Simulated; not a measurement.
# Relaxation around Bi on the Cl site in LiCl

Bi on the Cl site in LiCl, a crystal with space group Fm3̄m: charge state −2, in a supercell of 54 atoms. The atoms were relaxed with PBEsol.

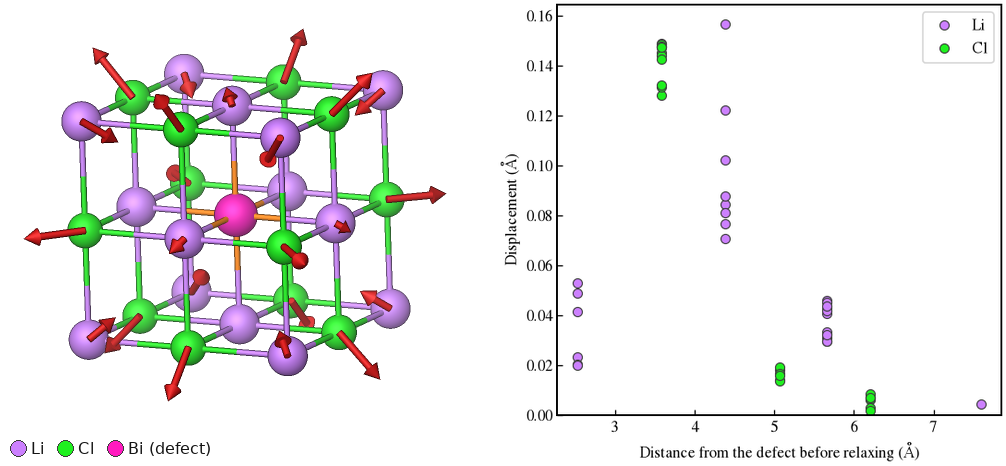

Left: the surroundings of the defect before relaxing, with arrows 10 times as long as the displacements. Right: how far each other atom moves.

The nearest neighbours of the Bi atom are six Li. Their distance from it grows from 2.53 to 2.56 Å on average. The largest displacement of another atom is 0.16 Å; beyond 5.4 Å, half the shortest distance between a defect and its periodic image, no atom moves by more than 0.05 Å.

Measured cost: 27 s on 4 threads of Arm Neoverse V2, shared host (relaxation of atoms, PBEsol, Li27BiCl26, 54 atoms, charge -2, k-mesh 1×1×1, cutoff 420 eV).
